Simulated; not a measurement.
# How the atoms sit in Ca₃GeO

Ca₃GeO, tetragonal, space group P4/mbm (No. 127), with a = 6.601 Å and c = 4.680 Å. Cell and atoms were relaxed with PBEsol.

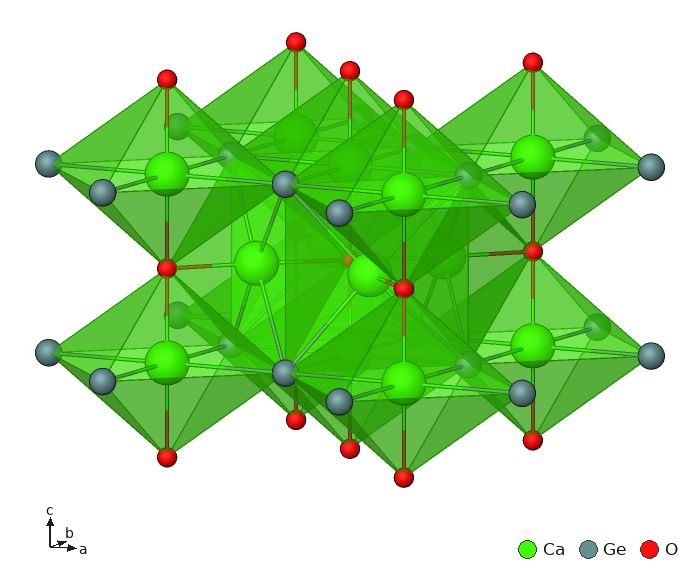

The Ca atoms sit inside the shaded polyhedra. The frame is the conventional cell. Atoms beyond the cell are drawn where they complete the neighbours of those inside.

Each Ca has four Ge and two O neighbours, 2.34–3.43 Å away, at the corners of a distorted octahedron. Each Ge is bound to twelve Ca. Each O is bound to six Ca. Taken together, the bonds run through the whole crystal in three dimensions.

The conventional cell holds 2 formula units in 203.9 Å³, which makes a density of 3.40 g/cm³.

Run time: 16 s on 4 threads of Intel Xeon Platinum 8488C (Sapphire Rapids), shared host (cell relaxation, PBEsol, Ca3GeO, 10 atoms, k-mesh 6×6×8, cutoff 420 eV).
